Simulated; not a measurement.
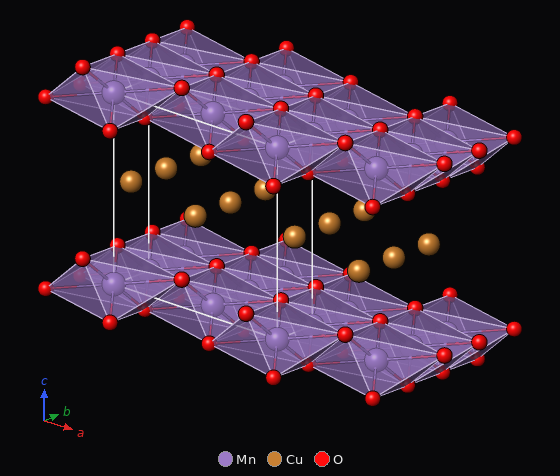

Polyhedra are drawn about Mn (bonds: Mn–O below 2.5 Å); other atoms are plain spheres.

System MnCuO2 (space group C2/m, No. 12); source of the atomic positions: a calculation's input that goes back to an entry of the Crystallography Open Database (an earlier step may have relaxed or displaced it).

**What figure surrounds each Mn atom, and what does it share with the other drawn polyhedra?**

Mn: MnO6 octahedron, sharing edges with six neighbours.

**What is the connectivity of the polyhedra: isolated, groups, chains, layers or framework?**

They form layers of edge-sharing octahedra parallel to (001). Their corner atoms also have Cu as close neighbours (those links are not drawn).

**How far apart are the centres of linked polyhedra?**

Centre to centre across a shared edge: 2.88 to 3.12 Å.

The run behind this (4 atoms in its input) lasted 2.6 s of wall time on one thread (processor not recorded). The program was a development build.
